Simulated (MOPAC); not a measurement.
# C5H11N (cyclopentylamine): PM6-DH+, part 2 of 2

MOPAC 23.2.5. The steps go on from the part before.

**3. The doublet cation: a geometry optimisation at PM6-DH+**

calc.mop

```
PM6-DH+ DISP CHARGE=1 CYCLES=300 DOUBLET UHF GNORM=0.05 AUX(PRECISION=6) T=10M THREADS=1
C5H11N

N -0.047825 1 -2.069600 1 0.931150 1
C 0.295266 1 -0.640951 1 0.713842 1
C 0.944893 1 -0.330934 1 -0.662102 1
C 0.499294 1 1.093495 1 -1.026202 1
C -0.764234 1 1.403625 1 -0.198247 1
C -0.971784 1 0.243837 1 0.789710 1
H 0.773821 1 -2.659403 1 0.844723 1
H -0.726591 1 -2.398093 1 0.251183 1
H 1.003223 1 -0.347438 1 1.530215 1
H 0.608305 1 -1.046956 1 -1.430590 1
H 2.041162 1 -0.415443 1 -0.618728 1
H 1.297988 1 1.820595 1 -0.797215 1
H 0.300340 1 1.184168 1 -2.106666 1
H -1.644321 1 1.520019 1 -0.852933 1
H -0.651888 1 2.361540 1 0.337565 1
H -1.877715 1 -0.333592 1 0.533258 1
H -1.132111 1 0.604039 1 1.819120 1
```

Command:

```bash
$ mopac calc.mop
```

calc.out:

```text
MOPAC v23.2.5
PM6-DH+ CALCULATION RESULTS

 *  PM6-DH+    - CORRECT DISPERSION AND HYDROGEN BOND TERMS USING PM6-DH+
 *  DOUBLET    - SPIN STATE DEFINED AS A DOUBLET
 *  UHF        - UNRESTRICTED HARTREE-FOCK CALCULATION
 *
 *
 *
 *                 CHARGE ON SYSTEM = +1
 *
 *
 *
 *  THREADS=1  - MULTI-THREADING NOT USED
 *  CYCLES=    - DO A MAXIMUM OF 300 STEPS
 *  GNORM      - EXIT WHEN GRADIENT NORM DROPS BELOW 0.050
 *  AUX        - OUTPUT AUXILIARY INFORMATION
 *  DISP       - PRINT DISPERSION AND HYDROGEN BOND ENERGIES
PM6-DH+ DISP CHARGE=1 CYCLES=300 DOUBLET UHF GNORM=0.05 AUX(PRECISION=6) T=10M THREADS=1
 C5H11N

   ATOM   CHEMICAL          X               Y               Z
  NUMBER   SYMBOL      (ANGSTROMS)     (ANGSTROMS)     (ANGSTROMS)

     1       N         -0.04782500  *  -2.06960000  *   0.93115000  *
     2       C          0.29526600  *  -0.64095100  *   0.71384200  *
     3       C          0.94489300  *  -0.33093400  *  -0.66210200  *
     4       C          0.49929400  *   1.09349500  *  -1.02620200  *
     5       C         -0.76423400  *   1.40362500  *  -0.19824700  *
     6       C         -0.97178400  *   0.24383700  *   0.78971000  *
     7       H          0.77382100  *  -2.65940300  *   0.84472300  *
     8       H         -0.72659100  *  -2.39809300  *   0.25118300  *
     9       H          1.00322300  *  -0.34743800  *   1.53021500  *
    10       H          0.60830500  *  -1.04695600  *  -1.43059000  *
    11       H          2.04116200  *  -0.41544300  *  -0.61872800  *
    12       H          1.29798800  *   1.82059500  *  -0.79721500  *
    13       H          0.30034000  *   1.18416800  *  -2.10666600  *
    14       H         -1.64432100  *   1.52001900  *  -0.85293300  *
    15       H         -0.65188800  *   2.36154000  *   0.33756500  *
    16       H         -1.87771500  *  -0.33359200  *   0.53325800  *
    17       H         -1.13211100  *   0.60403900  *   1.81912000  *

          CARTESIAN COORDINATES

    NO.       ATOM           X           Y           Z

     1         N         -0.0478     -2.0696      0.9312
     2         C          0.2953     -0.6410      0.7138
     3         C          0.9449     -0.3309     -0.6621
     4         C          0.4993      1.0935     -1.0262
     5         C         -0.7642      1.4036     -0.1982
     6         C         -0.9718      0.2438      0.7897
     7         H          0.7738     -2.6594      0.8447
     8         H         -0.7266     -2.3981      0.2512
     9         H          1.0032     -0.3474      1.5302
    10         H          0.6083     -1.0470     -1.4306
    11         H          2.0412     -0.4154     -0.6187
    12         H          1.2980      1.8206     -0.7972
    13         H          0.3003      1.1842     -2.1067
    14         H         -1.6443      1.5200     -0.8529
    15         H         -0.6519      2.3615      0.3376
    16         H         -1.8777     -0.3336      0.5333
    17         H         -1.1321      0.6040      1.8191

 "Third-Generation Hydrogen-Bonding Corrections for Semiempirical QM Methods and Force Fields"

           Empirical Formula: C5 H11 N  =    17 atoms

      MOLECULAR POINT GROUP   :   C1

 DOUBLET STATE CALCULATION

          UHF CALCULATION, NO. OF ALPHA ELECTRONS =   18
                           NO. OF BETA  ELECTRONS =   17

          Geometry optimization using EF

          DIAGONAL MATRIX USED AS START HESSIAN

 CYCLE:     1 TIME:   0.008 TIME LEFT: 10.00M  GRAD.:   120.293 HEAT:  184.6262
 CYCLE:     2 TIME:   0.000 TIME LEFT: 10.00M  GRAD.:    91.255 HEAT:  176.0289
 CYCLE:     3 TIME:   0.008 TIME LEFT: 10.00M  GRAD.:    58.144 HEAT:  172.1700
 CYCLE:     4 TIME:   0.008 TIME LEFT: 10.00M  GRAD.:    38.648 HEAT:  171.0926
 CYCLE:     5 TIME:   0.000 TIME LEFT: 10.00M  GRAD.:    39.919 HEAT:  170.8257
 CYCLE:     6 TIME:   0.008 TIME LEFT: 10.00M  GRAD.:    16.943 HEAT:  170.3008
 CYCLE:     7 TIME:   0.008 TIME LEFT: 10.00M  GRAD.:    11.427 HEAT:  170.1831
 CYCLE:     8 TIME:   0.000 TIME LEFT: 10.00M  GRAD.:     7.640 HEAT:  170.0777
 CYCLE:     9 TIME:   0.000 TIME LEFT: 10.00M  GRAD.:    17.991 HEAT:  170.0568
 CYCLE:    10 TIME:   0.008 TIME LEFT: 10.00M  GRAD.:    17.794 HEAT:  169.9883
[... 149 lines of further cycles ...]
 CYCLE:   160 TIME:   0.000 TIME LEFT:  9.99M  GRAD.:     0.070 HEAT:  168.0372
 CYCLE:   161 TIME:   0.008 TIME LEFT:  9.99M  GRAD.:     1.773 HEAT:  168.0407
 CYCLE:   162 TIME:   0.008 TIME LEFT:  9.99M  GRAD.:     0.174 HEAT:  168.0370
 CYCLE:   163 TIME:   0.000 TIME LEFT:  9.99M  GRAD.:     0.370 HEAT:  168.0372
 CYCLE:   164 TIME:   0.000 TIME LEFT:  9.99M  GRAD.:     0.173 HEAT:  168.0371
 CYCLE:   165 TIME:   0.016 TIME LEFT:  9.99M  GRAD.:     1.950 HEAT:  168.0414
 CYCLE:   166 TIME:   0.008 TIME LEFT:  9.99M  GRAD.:     0.062 HEAT:  168.0370
 CYCLE:   167 TIME:   0.000 TIME LEFT:  9.99M  GRAD.:     0.168 HEAT:  168.0372
 CYCLE:   168 TIME:   0.008 TIME LEFT:  9.99M  GRAD.:     0.096 HEAT:  168.0372
 CYCLE:   169 TIME:   0.000 TIME LEFT:  9.99M  GRAD.:     0.046 HEAT:  168.0371

     GRADIENT =  0.04597 IS LESS THAN CUTOFF =  0.05000

 -------------------------------------------------------------------------------
 PM6-DH+ DISP CHARGE=1 CYCLES=300 DOUBLET UHF GNORM=0.05 AUX(PRECISION=6) T=10M THREADS=1
 C5H11N

     GEOMETRY OPTIMISED USING EIGENVECTOR FOLLOWING (EF).
     SCF FIELD WAS ACHIEVED

                              PM6-DH+ CALCULATION

          FINAL HEAT OF FORMATION =        168.03714 KCAL/MOL =     703.06740 KJ/MOL

          TOTAL ENERGY            =     -21541.83900 KCAL/MOL = ELECTRONIC ENERGY + CORE-CORE REPULSION
          ENERGY OF ATOMS         =      21711.07702 KCAL/MOL
                              SUM =        169.23803 KCAL/MOL
          DISPERSION ENERGY       =         -1.20089 KCAL/MOL
                              SUM =        168.03714 KCAL/MOL = FINAL HEAT OF FORMATION

          TOTAL ENERGY            =       -934.14255 EV
          ELECTRONIC ENERGY       =      -4385.19708 EV
          CORE-CORE REPULSION     =       3451.05453 EV
          COSMO AREA              =        133.57 SQUARE ANGSTROMS
          COSMO VOLUME            =        125.82 CUBIC ANGSTROMS

          GRADIENT NORM           =          0.04597          =       0.01115 PER ATOM
          IONIZATION POTENTIAL    =         15.249776 EV
          ALPHA SOMO LUMO (EV)    =        -15.250 -4.302
          BETA  SOMO LUMO (EV)    =        -15.250 -7.127
          NO. OF ALPHA ELECTRONS  =         18
          NO. OF BETA  ELECTRONS  =         17
          MOLECULAR WEIGHT        =         85.1486         POINT GROUP:  Cs

          MOLECULAR DIMENSIONS (Angstroms)

            Atom       Atom       Distance
            H    12    H     8     4.99164
            H    15    H    10     4.09081
            H    13    H     9     3.44828

          SCF CALCULATIONS        =        207

          WALL-CLOCK TIME         =      0.656 SECONDS
          COMPUTATION TIME        =      0.640 SECONDS

   ATOM   CHEMICAL          X               Y               Z
  NUMBER   SYMBOL      (ANGSTROMS)     (ANGSTROMS)     (ANGSTROMS)

     1       N         -0.28284225  *  -1.95638316  *   0.34854399  *
     2       C          0.32257219  *  -0.70213887  *   0.75477725  *
     3       C          1.23350652  *  -0.12206687  *  -0.35188495  *
     4       C          0.36345486  *   0.88398542  *  -1.12344288  *
     5       C         -0.86923730  *   1.19700190  *  -0.25454350  *
     6       C         -0.74458201  *   0.37986266  *   1.04208536  *
     7       H          0.17226933  *  -2.57134411  *  -0.31924267  *
     8       H         -1.20824901  *  -2.22491040  *   0.66923343  *
     9       H          0.92765230  *  -0.93086254  *   1.69640159  *
    10       H          1.68087538  *  -0.88435938  *  -1.01296112  *
    11       H          2.09910128  *   0.39623693  *   0.11770111  *
    12       H          0.93699079  *   1.80661054  *  -1.34602033  *
    13       H          0.06278983  *   0.48560984  *  -2.11018084  *
    14       H         -1.80526333  *   0.96030812  *  -0.79355706  *
    15       H         -0.93094052  *   2.28096553  *  -0.02878563  *
    16       H         -1.71509704  *  -0.02268500  *   1.38006746  *
    17       H         -0.39529759  *   1.02896160  *   1.87574523  *

                             CARTESIAN COORDINATES

   1    N       -0.282842252    -1.956383164     0.348543988
   2    C        0.322572193    -0.702138869     0.754777247
   3    C        1.233506522    -0.122066873    -0.351884946
   4    C        0.363454857     0.883985417    -1.123442884
   5    C       -0.869237301     1.197001895    -0.254543497
   6    C       -0.744582011     0.379862660     1.042085363
   7    H        0.172269331    -2.571344108    -0.319242668
   8    H       -1.208249009    -2.224910404     0.669233427
   9    H        0.927652297    -0.930862536     1.696401592
  10    H        1.680875376    -0.884359385    -1.012961125
  11    H        2.099101283     0.396236927     0.117701111
  12    H        0.936990786     1.806610544    -1.346020327
  13    H        0.062789828     0.485609840    -2.110180841
  14    H       -1.805263327     0.960308122    -0.793557060
  15    H       -0.930940522     2.280965534    -0.028785632
  16    H       -1.715097040    -0.022684998     1.380067457
  17    H       -0.395297591     1.028961603     1.875745233

           Empirical Formula: C5 H11 N  =    17 atoms

      MOLECULAR POINT GROUP   :   Cs

          ALPHA EIGENVALUES
 -38.66451 -33.79906 -29.81347 -29.57362 -25.53822 -25.22570 -23.36132 -22.63878
 -21.76429 -19.91218 -19.27332 -18.58117 -17.52456 -16.86968 -16.79873 -16.59911
 -16.42959 -15.24978  -4.30200  -1.95504  -1.50477  -1.25903  -0.50499  -0.32606
  -0.20931  -0.13987   0.50646   0.88842   0.96612   1.56877   1.74374   1.74589
   2.18769   2.52359   2.60531

           BETA EIGENVALUES
 -37.05997 -33.45975 -29.78467 -29.32189 -25.29585 -24.85926 -23.14895 -22.13203
 -21.29465 -19.76446 -18.56765 -17.50027 -17.44272 -16.71638 -16.58486 -16.47934
 -15.25020  -7.12706  -3.54165  -1.93394  -1.43239  -0.81331  -0.35022  -0.21375
  -0.07562   0.06852   0.51635   0.89261   0.97083   1.57090   1.74560   1.74758
   2.18923   2.52400   2.60598

              NET ATOMIC CHARGES AND DIPOLE CONTRIBUTIONS

  ATOM NO.   TYPE          CHARGE      No. of ELECS.   s-Pop       p-Pop
    1          N           0.034540        4.9655     1.46436     3.50110
    2          C          -0.055638        4.0556     1.12706     2.92858
    3          C          -0.284586        4.2846     1.10189     3.18270
    4          C          -0.252231        4.2522     1.09113     3.16110
    5          C          -0.252308        4.2523     1.09116     3.16115
    6          C          -0.283993        4.2840     1.10199     3.18200
    7          H           0.276007        0.7240     0.72399
    8          H           0.275971        0.7240     0.72403
    9          H           0.218386        0.7816     0.78161
   10          H           0.157749        0.8423     0.84225
   11          H           0.185238        0.8148     0.81476
   12          H           0.167944        0.8321     0.83206
   13          H           0.151005        0.8490     0.84899
   14          H           0.151056        0.8489     0.84894
   15          H           0.167974        0.8320     0.83203
   16          H           0.157702        0.8423     0.84230
   17          H           0.185184        0.8148     0.81482
 DIPOLE           X         Y         Z       TOTAL
 POINT-CHG.    -0.333    -4.999     1.336     5.185
 HYBRID        -0.171    -0.796     0.045     0.816
 SUM           -0.504    -5.795     1.381     5.979

          ATOMIC ORBITAL ELECTRON POPULATIONS

     Atom    s        px        py        pz
    1  N   1.46436   1.18771   1.16112   1.15228
    2  C   1.12706   1.02570   0.84123   1.06165
    3  C   1.10189   1.05722   1.09775   1.02773
    4  C   1.09113   1.01400   1.08951   1.05758
    5  C   1.09116   1.06306   1.12009   0.97801
    6  C   1.10199   1.05418   1.02718   1.10065
    7  H   0.72399
    8  H   0.72403
    9  H   0.78161
   10  H   0.84225
   11  H   0.81476
   12  H   0.83206
   13  H   0.84899
   14  H   0.84894
   15  H   0.83203
   16  H   0.84230
   17  H   0.81482

                    (SZ)    =    0.500000
                    (S**2)  =    0.763011

          ATOMIC ORBITAL SPIN POPULATIONS

    Atom   Total    s     px     py     pz
         Atomic
    1  N  1.0377  0.059  0.205  0.235  0.538
    2  C -0.0650 -0.009 -0.019 -0.031 -0.006
    3  C  0.0279  0.003  0.006  0.006  0.012
    4  C  0.0017  0.000 -0.001  0.000  0.002
    5  C  0.0016  0.000  0.001  0.001 -0.000
    6  C  0.0292  0.004  0.010  0.015  0.001
    7  H -0.0487 -0.049
    8  H -0.0487 -0.049
    9  H  0.0730  0.073
   10  H -0.0019 -0.002
   11  H -0.0031 -0.003
   12  H  0.0005  0.001
   13  H  0.0001  0.000
   14  H  0.0001  0.000
   15  H  0.0006  0.001
   16  H -0.0019 -0.002
   17  H -0.0031 -0.003

 *                    *
 * JOB ENDED NORMALLY *
 *                    *

 TOTAL JOB TIME:             0.66 SECONDS

 == MOPAC DONE ==
```

It took 0.68 s on 1 thread of Arm Neoverse V2, shared host.

Steps, from the record of the run:

```
step  energy from the first frame kept (eV)  largest force (eV/Å)
   0                                 0.0000                4.2806
   7                                -0.6309                0.1261
  14                                -0.6459                0.1695
  21                                -0.6508                0.0292
  28                                -0.6539                0.0391
  35                                -0.6591                0.0663
  42                                -0.6629                0.0359
  49                                -0.6689                0.0904
  56                                -0.6717                0.0170
  63                                -0.6718                0.0076
  70                                -0.6725                0.0262
  77                                -0.6752                0.0298
  84                                -0.6756                0.0150
  91                                -0.6823                0.1446
  98                                -0.6910                0.1363
 105                                -0.6976                0.1209
 112                                -0.7088                0.0492
 119                                -0.7149                0.0700
 126                                -0.7171                0.0792
 133                                -0.7185                0.0220
 140                                -0.7186                0.0118
 147                                -0.7190                0.0804
 154                                -0.7194                0.0049
 161                                -0.7194                0.0033
 168                                -0.7194                0.0009
```

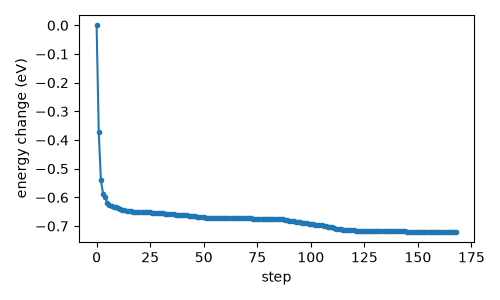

Energy along the run.

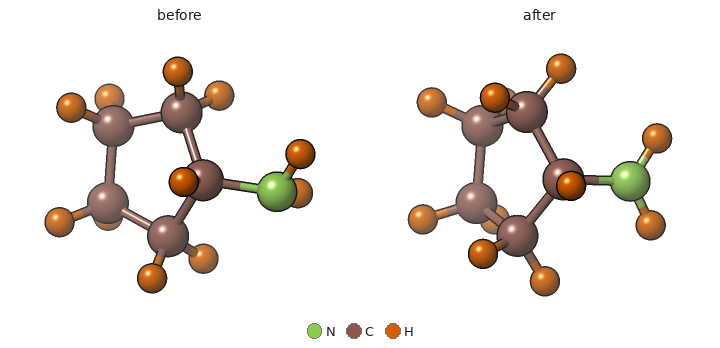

Before and after, at one scale.

After the run. Some bond lengths: N1–C2 1.451 Å, C2–C3 1.546 Å, C3–C4 1.538 Å, C4–C5 1.540 Å, C2–C6 1.547 Å, C5–C6 1.538 Å, N1–H7 1.016 Å, N1–H8 1.016 Å, C2–H9 1.142 Å, C3–H10 1.104 Å, C3–H11 1.113 Å, C4–H12 1.109 Å, C4–H13 1.106 Å, C5–H14 1.106 Å, C5–H15 1.109 Å, C6–H16 1.104 Å. Some angles: N1–C2–C3 111.7°, N1–C2–C6 111.6°, C3–C2–C6 106.1°, C2–C3–C4 105.7°, C3–C4–C5 107.6°, C4–C5–C6 107.6°, C2–C6–C5 105.7°, N1–C2–H9 106.2°, C3–C2–H9 110.7°, C6–C2–H9 110.6°.

**4. Summary of results**

This closing draws on all 2 parts.

Level: PM6-DH+.

| quantity | value |
| --- | --- |
| run 1, PM6-DH+: total energy at the end | -34.62664 Eh |
| run 1, PM6-DH+: dipole moment | 1.88 D |
| run 1, PM6-DH+: HOMO energy | -9.34 eV |
| run 1, PM6-DH+: LUMO energy | 3.36 eV |
| run 1, PM6-DH+: HOMO–LUMO gap | 12.70 eV |
| run 1, PM6-DH+: dispersion energy | -4.41 kJ/mol |
| run 1, PM6-DH+: heat of formation | -18.5 kcal/mol |
| doublet cation: total energy at the end | -34.32911 Eh |
| doublet cation: HOMO energy (over α and β) | -15.25 eV |
| doublet cation: LUMO energy (over α and β) | -7.13 eV |
| doublet cation: dispersion energy | -5.02 kJ/mol |
| doublet cation: heat of formation | 168.0 kcal/mol |
| doublet cation: ⟨S²⟩ | 0.763 |
| adiabatic ionisation energy (to the doublet cation, no zero-point term) | 8.090 eV |

In words: The adiabatic ionisation energy (to the doublet cation, no zero-point term) is 8.09 eV (781 kJ/mol). The optimisation (run 1, PM6-DH+) took 95 steps and changed the energy by -0.196 eV. Mulliken charges (run 1, PM6-DH+) run from -0.69 on N1 to +0.27 on H7. The measured heat of formation at 298 K is -13.1 kcal/mol (CRC Handbook of Chemistry and Physics); the method is off by -5.4 kcal/mol. The optimisation (doublet cation) took 168 steps and changed the energy by -0.719 eV.
